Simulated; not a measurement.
**Zr₂Au: density, localisation and related maps**

Input file:

```
crystal:
  lattice:
    - [-1.636, 1.636, 5.75]
    - [1.636, -1.636, 5.75]
    - [1.636, 1.636, -5.75]
  atoms:
    - { symbol: Zr, position: [0.34, 0.34, 0.0] }
    - { symbol: Zr, position: [0.66, 0.66, 0.0] }
    - { symbol: Au, position: [0.0, 0.0, 0.0] }
basis:
  ecutwfc: 420
kpoints:
  mp_grid: { grid: [18, 18, 18] }
hamiltonian:
  xc: pbesol
scf:
  occupations: { method: gaussian, width: 0.1 }
output:
  forces: true
  stress: true
  eigenvalues: true
  write_density: true
  write_potential: true
  elf: true
  volumetric_format: npy
relax:
  adjacent_minimum: "off"
  f_tol: 0.005
  max_steps: 80
  cell: { stress_tol: 0.05 }
```

Run with:

```sh
dft run input.yaml --threads 1 --pin off --max-ram 2560MiB --backend cpu --events-out ev --progress --plain --runs-dir out
```

Below, planes, directions and counts refer to the conventional cell (a = 3.27 Å, b = 3.27 Å, c = 11.53 Å, α = 90.00°, β = 90.00°, γ = 90.00°).

The fields are those of the relaxed geometry.

Space group I4/mmm; computed without spin polarisation.

Level of theory: DFT PBEsol, scalar-relativistic, plane waves, PAW.

Core electrons are frozen (PAW), and the valence fields are smoothed inside the atomic spheres.

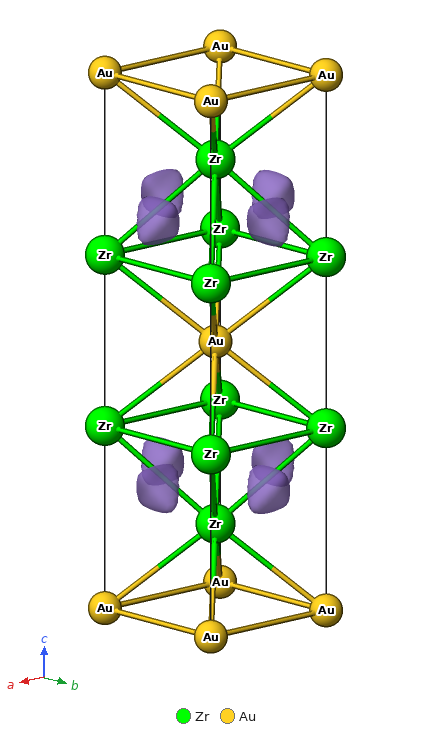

Figure 1. Isosurface of the ELF at 0.65 (purple), seen at an oblique angle. Only the valence region is drawn (cores and ρ < 0.01 e/Å³ removed). Sticks mark near contacts.

Where are the electrons localised?

Answer. The surface consists of four pockets between the atoms, centred on no nucleus (multi-centre or interstitial), counted in one cell of 6 atoms. Any copies at cell faces, edges or corners count once. Profiles from the grid: Zr–Au (2.95 Å): the ELF is about 0.25 at the midpoint: no localised pair shows between them. Zr–Zr (3.11 Å): the ELF is about 0.20 at the midpoint (no shared electron pair shows on this line).

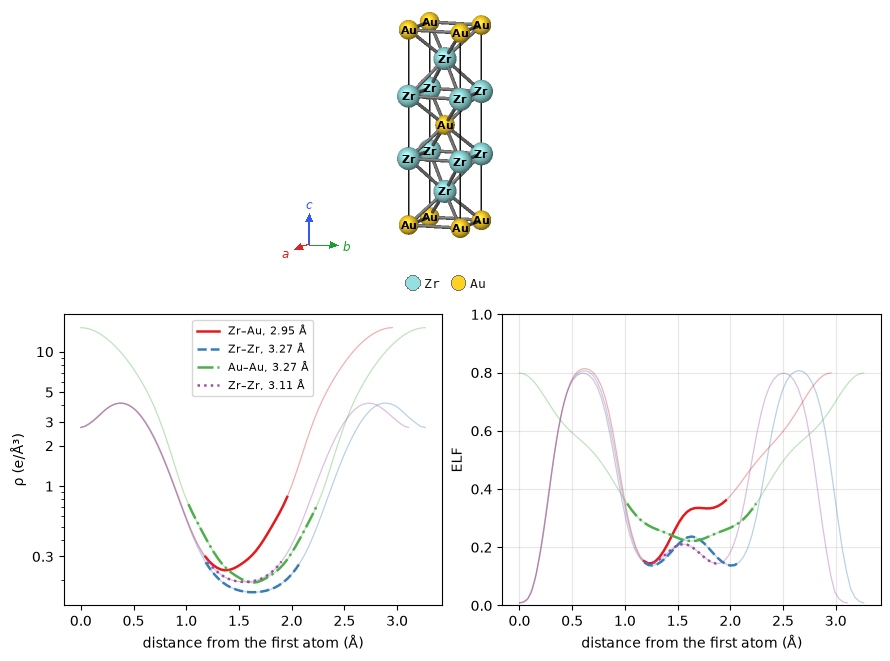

Figure 2. Valence charge density (pseudo) and ELF along straight lines between neighbouring atoms. Thin, pale parts lie inside the atomic spheres. The structure is drawn too.

Compare the contacts.

Answer. Zr–Au (2.95 Å): the density is about 0.25 e/Å³ at the midpoint; the ELF is about 0.25 at the midpoint: no localised pair shows between them.
Zr–Zr (3.27 Å): ρ at the midpoint is about 0.16 e/Å³; the ELF is about 0.25 at the midpoint; no shared electron pair shows on this line.
Au–Au (3.27 Å): the density is about 0.19 e/Å³ at the midpoint; the ELF is about 0.20 at the midpoint: no shared electron pair shows on this line.
Zr–Zr (3.11 Å): ρ is about 0.19 e/Å³ halfway; the ELF is about 0.20 at the midpoint: no localised pair shows between them.

Does the calculation make it a metal, or give it a gap?

Answer. It is metallic or semimetallic at this level of theory: no gap opens.

Time and hardware: a run of the PBEsol cell relaxation behind this (3 atoms in its input) took 4.1 min on one thread of AMD EPYC 7R43 (Zen 3). The host was shared with other jobs. The program was a development build.
